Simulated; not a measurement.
Run report: Ba$_{2}$ZrS$_{4}$, band-structure calculation (part 1 of 2)

Ba$_{2}$ZrS$_{4}$ (I4/mmm, 7 atoms in the cell), computed with DFT, r2SCAN, plane waves, PAW, no spin polarisation.

The structure derives from a Materials Project entry. The geometry comes from this level: r2SCAN.

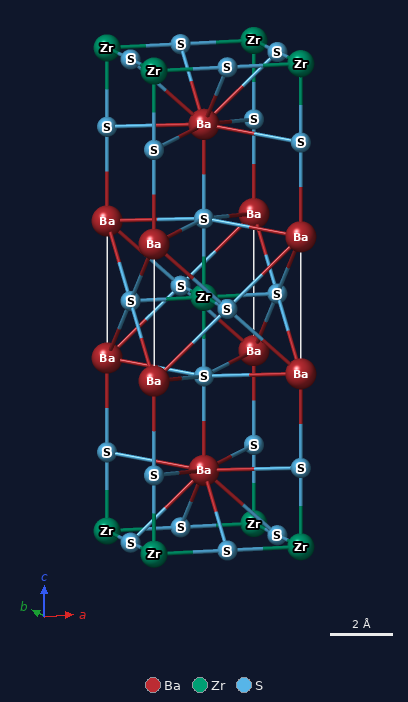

Figure 1. The input geometry (ball-and-stick view of the cell 2 times as large as that of the calculation, set on its symmetry axes, seen slightly off an axis). An atom can appear more than once, as a periodic image.

The input:
```yaml
crystal:
  lattice:
    - [-2.4912063714, 2.4912063714, 7.9101747649]
    - [2.4912063714, -2.4912063714, 7.9101747649]
    - [2.4912063714, 2.4912063714, -7.9101747649]
  atoms:
    - { symbol: Ba, position: [0.641803757, 0.641803757, 0.0] }
    - { symbol: Ba, position: [0.358196243, 0.358196243, 0.0] }
    - { symbol: Zr, position: [0.0, 0.0, 0.0] }
    - { symbol: S, position: [0.5, 0.0, 0.5] }
    - { symbol: S, position: [0.0, 0.5, 0.5] }
    - { symbol: S, position: [0.8368256441, 0.8368256441, 0.0] }
    - { symbol: S, position: [0.1631743559, 0.1631743559, 0.0] }
kpoints:
  mp_grid: { grid: [8, 8, 8] }
  band_path:
    path:
      - [0.0, 0.0, 0.0]
      - [0.0, 0.0, 0.5]
      - [0.25, 0.25, 0.25]
      - [0.0, 0.5, 0.0]
      - [0.5, 0.5, -0.5]
      - [0.2747963218, 0.7252036782, -0.2747963218]
      - [-0.2747963218, 0.2747963218, 0.2747963218]
      - [-0.0495926435, 0.0495926435, 0.5]
      - [0.5, 0.5, -0.0495926435]
    npoints: 1
hamiltonian:
  xc: r2scan
scf:
  occupations: { method: fixed }
  n_extra_bands: 5
output:
  forces: true
  stress: true
  eigenvalues: true
  write_density: true
  write_potential: true
  elf: true
  volumetric_format: npy
```

Launch command:
```bash
dft run input.yaml --threads 4 --pin off --max-ram 5529MiB --backend cpu --events-out ev --progress --plain --runs-dir out
```

Output:
```
basis.fft_grid_basis auto: the FFT boxes are laid along the combinations [[1, -1, 0], [0, 1, 0], [1, 0, 1]] of the cell's own vectors, 7.046, 8.659 and 4.982 Å long. The dense box has 54×64×40 points. Along the cell's own vectors, as sized, it would have 64×64×64, 1.90 times as many. Of the 16 symmetry operations that the crystal satisfies within crystal.symmetry.tolerance (time reversal apart; of a slab, those that keep its plane) the dense box along the cell's own vectors carries 16, and the one as laid loses 14 of those. basis.fft_grid_basis: typed keeps the cell's own vectors: state it where this run's energies or levels are differenced outside the engine with another run's, or held beside a run that keeps those vectors. Those combinations have planes normal to reciprocal vector 3, as the cell's own vectors have. Each planar average written beside output.write_density, output.write_potential has a row for each plane of the box: 40. The volumetric files lie along those combinations, not along the cell's own vectors: a cube or XSF file states them, and fields.json those of NumPy files.
scf.n_extra_bands = 5 over 28 filled bands (N_el = 56.0): the run solves 33 bands
Engine: dft, aarch64-unknown-linux-gnu
Pseudopotentials: kind: paw
Pseudopotential: Ba, paw, valence charge 10, recommended cutoff 500 eV (meta_gga), Ba.paw
Pseudopotential: Zr, paw, valence charge 12, recommended cutoff 500 eV (meta_gga), Zr.paw
Pseudopotential: S, paw, valence charge 6, recommended cutoff 500 eV (meta_gga), S.paw
Functional definition: r2SCAN
  parameter k0 = 0.174
  parameter k1 = 0.065
  parameter a1 = 4.9479
  exchange = r2scan_x(k0 = k0, k1 = k1, a1 = a1)
  correlation = r2scan_c
Crystal: 7 atoms, lattice volume = 196.366 Å³
Basis set: ecut = 500 eV, 5005 PW (Γ), FFT grids on a1−a2, a2, a1+a3, exchange–correlation on 216×256×160 points (64 copies of the dense FFT grid, shifted against one another)
Bands: 33, of which v1, the nominal top of the filled ones, is band 28 counted from 1 (27 counted from 0)
Symmetry: 16 space group operations
Space group: I4/mmm (ITA 139), of the structure as read, at distance tolerance 5.8e-5 Å
k-points: 59 of 512
Non-local potential: Ba, projectors of the file, l = 0: 3, l = 1: 2, l = 2: 2, l = 3: 2
Non-local potential: Zr, projectors of the file, l = 0: 3, l = 1: 2, l = 2: 2, l = 3: 2
Non-local potential: S, projectors of the file, l = 0: 2, l = 1: 2, l = 2: 2
PAW form: soft (Blöchl's): semilocal exchange-correlation on the pseudo side does not see the compensation charge
PAW frozen core: Ba, regenerated for the run's functional (the file was generated under x = pbe(κ = 0.804, μ = 0.2195149727645171), c = pbe(β = 0.06672455060314922))
PAW frozen core: Zr, regenerated for the run's functional (the file was generated under x = pbe(κ = 0.804, μ = 0.2195149727645171), c = pbe(β = 0.06672455060314922))
PAW frozen core: S, regenerated for the run's functional (the file was generated under x = pbe(κ = 0.804, μ = 0.2195149727645171), c = pbe(β = 0.06672455060314922))
PAW one-centre angular grid: Ba, 302 points (default); XC on 160 Gauss nodes
PAW one-centre angular grid: Zr, 590 points (default); XC on 160 Gauss nodes
PAW one-centre angular grid: S, 302 points (default); XC on 160 Gauss nodes
Initial density: superposition of atomic densities (neutral atoms: chi_scale 0, normalization atom), corrected by the library's trained network
Initial wavefunctions: pseudopotential atomic-orbital guess
Functional: x = r2scan, c = r2scan; τ floored in thin density (d = 2e-4 eV/Å³)
SCF iter   1: F=—  HF=-19762.706256 eV  |F-HF|=—  |Δ(HF+E_count)|=         —  Δρ=5.72e-3  dr2=1.19e-1  dr2_τ=4.07e-2  ethr=1.77e-3  ⟨swp⟩=5.0  Hψ=7395  notcnv=0  defer=133
preconditioner: auto → Resta (q_TF=auto, 2.213 Å⁻¹)  ε∞=4.0  [insulator: Δε(μ)=1.105 eV  Ē_g=10.092 eV  n_scr=32 (ndim 8)  ℏωp=17.6 eV  f_vac=0.020  ε∞_Penn≈4.0]
SCF iter   2: F=—  HF=-19762.828087 eV  |F-HF|=—  |Δ(HF+E_count)|=   1.22e-1  Δρ=2.79e-3  dr2=1.48e-2  dr2_τ=1.92e-3  ethr=2.13e-4  ⟨swp⟩=3.9  Hψ=4363  notcnv=0  defer=167
SCF iter   3: F=—  HF=-19762.827389 eV  |F-HF|=—  |Δ(HF+E_count)|=   6.99e-4  Δρ=8.93e-4  dr2=1.36e-3  dr2_τ=9.03e-5  ethr=2.64e-5  ⟨swp⟩=3.0  Hψ=3227  notcnv=0  defer=172
SCF iter   4: F=—  HF=-19762.827506 eV  |F-HF|=—  |Δ(HF+E_count)|=   1.17e-4  Δρ=1.59e-4  dr2=6.43e-5  dr2_τ=3.65e-6  ethr=2.43e-6  ⟨swp⟩=2.0  Hψ=3426  notcnv=0  defer=172
SCF iter   5: F=—  HF=-19762.827555 eV  |F-HF|=—  |Δ(HF+E_count)|=   4.94e-5  Δρ=4.77e-5  dr2=7.58e-6  dr2_τ=1.20e-6  ethr=1.15e-7  ⟨swp⟩=2.3  Hψ=3289  notcnv=0  defer=139
SCF iter   6: F=—  HF=-19762.827555 eV  |F-HF|=—  |Δ(HF+E_count)|=   2.92e-8  Δρ=1.19e-5  dr2=3.74e-7  dr2_τ=2.18e-8  ethr=1.35e-8  ⟨swp⟩=2.1  Hψ=2943  notcnv=0  defer=132
SCF iter   7: F=-19762.827556 eV  HF=-19762.827556 eV  |F-HF|=7.75e-10  |Δ(HF+E_count)|=   2.31e-7  Δρ=2.63e-6  dr2=3.24e-8  dr2_τ=1.20e-9  ethr=1.79e-10  ⟨swp⟩=18.4  Hψ=18265  notcnv=0
SCF 1 converged in 7 iterations: F = -19762.827556 eV  dr2 = 3.24e-8
  greatest PAW one-centre occupation: 0.988 electrons in one spin orbital (limit 2), on the Zr atom at site 2 (counted from 0), in its partial waves of l = 1
NSCF: frozen V_eff on 9 k-points
SCF converged after 7 iterations
Free energy (F): -19762.827556 eV
Harris-Foulkes:  -19762.827556 eV  (|F-HF|=7.75e-10)
Internal energy: -19762.827556 eV  (E = F + TS)
E sigma→0 (E₀):  -19762.827556 eV
Fermi energy:    6.511752 eV
--- Per-component energies (eV) ---
  E_band       = -298.318752
  E_kinetic    = 1098.679339
  E_local      = -2316.581456  (includes V_loc(G=0)·N_el)
  E_nonlocal   = 300.127268
  E_hartree    = 817.423693
  E_xc         = -841.541237
  E_vxc        = -889.745136  (∫ρ·V_xc dr)
  E_paw        = -15910.887815  (= ΣΔE_a)
  E_vpaw       = -170.154515  (= ΣTr[D̂ρ^β])
  E_aug_tail   = 0.000011  (compensation charges beyond the density's cutoff)
  E_vtau       = 44.502644  (kinetic-family band-sum trace: ∫τ·v_τ [+ j·A + Jᵃ·Aᵃ] dr)
  E_ewald      = -2909.584382
  E_core_change = -0.462977  (= ΣΔE_core)
  E_smearing   = -0.000000  (= −TS)
  E_closure    = 0.000000  (closes the sum)
  Σ components = -19762.827556   (vs F -19762.827556, Δ=0.00e0)
--- Forces (eV/Å), atoms counted from 1 ---
  atom   1  Ba     0.00000000    -0.00000000     0.00209596
  atom   2  Ba     0.00000000    -0.00000000    -0.00209596
  atom   3  Zr    -0.00000000     0.00000000     0.00000000
  atom   4  S      0.00000000     0.00000000     0.00000000
  atom   5  S      0.00000000     0.00000000     0.00000000
  atom   6  S      0.00000000     0.00000000    -0.00457981
  atom   7  S      0.00000000     0.00000000     0.00457981
  max |Σ_I F_I| component: 1.73e-18 eV/Å
--- Stress (GPa, compression-positive) ---
       -0.012795       0.000000       0.000000
        0.000000      -0.012795       0.000000
        0.000000      -0.000000       0.022519
  P = ⅓ Tr σ = -0.0010 GPa (-0.010 kbar)
--- Band table (eV; the first three rows and the last of 59) ---
  k-point 0: bands = ["-43.9625", "-21.3659", "-21.3659", "-21.2000", "-20.9479", "-20.9263", "-6.8518", "-5.8232", "-5.7207", "-5.7207", "-5.7053", "-5.7053", "-5.6828", "-5.5718", "-4.3208", "-4.2470", "3.6140", "3.6140", "3.8989", "4.0017", "4.8106", "5.2117", "5.2117", "5.5230", "5.5230", "6.3194", "6.3194", "6.3483", "7.4342", "8.4425", "8.4425", "9.6026", "9.9383"]
  k-point 1: bands = ["-43.9624", "-21.3704", "-21.3696", "-21.1990", "-20.9450", "-20.9267", "-6.7565", "-5.9860", "-5.9071", "-5.8845", "-5.7382", "-5.6873", "-5.3658", "-5.3606", "-4.2540", "-4.2490", "3.2749", "3.5886", "3.7252", "4.0956", "4.4099", "4.8142", "5.2246", "5.3885", "5.5810", "5.8504", "6.1212", "6.3499", "8.1169", "8.5008", "8.6968", "10.2714", "10.3060"]
  k-point 2: bands = ["-43.9622", "-21.3801", "-21.3786", "-21.1972", "-20.9394", "-20.9271", "-6.5248", "-6.1291", "-6.0578", "-5.9794", "-5.7802", "-5.6814", "-5.1112", "-5.1077", "-4.3134", "-4.1749", "2.6924", "3.2869", "3.5262", "3.6281", "4.0059", "4.2121", "5.2829", "5.3224", "5.4701", "5.7798", "5.9150", "6.3145", "9.0025", "9.1394", "9.3281", "11.0283", "11.3121"]
  k-point 58: bands = ["-43.9625", "-21.3659", "-21.3659", "-21.2006", "-20.9379", "-20.9356", "-6.8959", "-5.9892", "-5.7501", "-5.7501", "-5.6751", "-5.6751", "-5.5718", "-5.1974", "-4.5559", "-4.3372", "3.6404", "3.6404", "4.1338", "4.3153", "4.8330", "5.2962", "5.2962", "5.3456", "5.3456", "5.6106", "6.1861", "6.1861", "7.4403", "9.0142", "9.0142", "9.3677", "10.1807"]
```

File bands.tsv:
```
# k_distance	band_0	band_1	band_2	band_3	band_4	band_5	band_6	band_7	band_8	band_9	band_10	band_11	band_12	band_13	band_14	band_15	band_16	band_17	band_18	band_19	band_20	band_21	band_22	band_23	band_24	band_25	band_26	band_27	band_28	band_29	band_30	band_31	band_32
# fermi_ev = 6.511752
# lock_threshold_ev = 1e-6
# [0, 0, 0] at k_distance = 0.000000
# [0, 0, 0.5] at k_distance = 0.891713
# [0.25, 0.25, 0.25] at k_distance = 1.090292
# [0, 0.5, 0] at k_distance = 1.720829
# [0.5, 0.5, -0.5] at k_distance = 2.381896
# [0.2747963218, 0.7252036782, -0.2747963218] at k_distance = 2.949892
# [-0.2747963218, 0.2747963218, 0.2747963218] at k_distance = 3.366281
# [-0.0495926435, 0.0495926435, 0.5] at k_distance = 3.934278
# [0.5, 0.5, -0.0495926435] at k_distance = 4.350667
# levels_relative_to = fermi_ev
# free_energy_ev = -19762.827556
# largest_residual_norms_ev = 1.692e-3 1.272e-3 1.686e-3 1.338e-3 7.420e-4 3.090e-3 7.263e-4 7.262e-4 5.847e-4 6.991e-4 6.182e-4 6.486e-4 8.476e-4 9.049e-4 1.180e-3 1.173e-3 1.298e-3 1.354e-3 1.152e-3 1.841e-3 1.812e-3 1.660e-3 1.727e-3 7.685e-4 1.743e-3 6.208e-4 8.881e-4 8.982e-4 1.548e-3 1.551e-3 2.230e-3 1.266e-3 2.389e-3
0.000000	-50.474284	-27.877675	-27.877675	-27.711759	-27.459636	-27.438025	-13.363549	-12.334964	-12.232438	-12.232438	-12.217021	-12.217021	-12.194587	-12.083512	-10.832564	-10.758754	-2.897730	-2.897730	-2.612835	-2.510036	-1.701103	-1.300015	-1.300015	-0.988774	-0.988774	-0.192336	-0.192336	-0.163472	0.922440	1.930758	1.930758	3.090817	3.426534
0.891713	-50.473607	-27.903083	-27.903078	-27.707700	-27.446014	-27.438258	-12.749714	-12.709425	-12.549406	-12.383532	-12.350835	-12.284714	-11.385781	-11.359139	-11.066615	-10.797877	-4.699527	-3.881944	-3.881145	-2.858057	-2.818966	-2.200741	-1.253900	-1.199525	-0.802984	-0.710841	-0.207580	0.000000	3.760930	3.960445	3.995925	4.166670	4.980919
1.090292	-50.473607	-27.903081	-27.903081	-27.707698	-27.446008	-27.438264	-12.730984	-12.730984	-12.534977	-12.402922	-12.316629	-12.316629	-11.372192	-11.372192	-11.032706	-10.827740	-4.695430	-3.881146	-3.870518	-2.838451	-2.838451	-2.254616	-1.156115	-1.129349	-1.129349	-0.259411	-0.259411	-0.207581	3.797401	3.797401	4.016483	4.773668	4.773668
1.720829	-50.473945	-27.906438	-27.877000	-27.708396	-27.447186	-27.441966	-13.136278	-12.856378	-12.447923	-12.380708	-12.223026	-12.191030	-11.751762	-11.528874	-10.781986	-10.558012	-4.273296	-3.302202	-2.690445	-2.321325	-2.321265	-2.292933	-1.904180	-1.592155	-1.389138	-0.642352	-0.581465	-0.296122	2.385693	3.414604	3.499125	3.881672	5.074645
2.381896	-50.474278	-27.877663	-27.877663	-27.712381	-27.449688	-27.447326	-13.407675	-12.500963	-12.261861	-12.261861	-12.186885	-12.186885	-12.083574	-11.709162	-11.067701	-10.848959	-2.871377	-2.871377	-2.377953	-2.196407	-1.678776	-1.215531	-1.215531	-1.166104	-1.166104	-0.901193	-0.325611	-0.325611	0.928572	2.502452	2.502452	2.855983	3.668927
2.949892	-50.473951	-27.905746	-27.877010	-27.708520	-27.446597	-27.442707	-13.182404	-12.723297	-12.624155	-12.236865	-12.226924	-12.187920	-11.825655	-11.510858	-10.777366	-10.581799	-4.229308	-3.264065	-2.694493	-2.460409	-2.303781	-2.169254	-1.821139	-1.582179	-1.401735	-0.702795	-0.644908	-0.241087	2.418620	3.340040	3.494247	3.882989	4.682072
```

The r2SCAN single point behind this (7 atoms in its input) took 24 s (wall time) on 4 threads of Arm Neoverse V1, with a peak memory of 1.3 GiB. The host was shared, so the time is rough. The program was a development build.
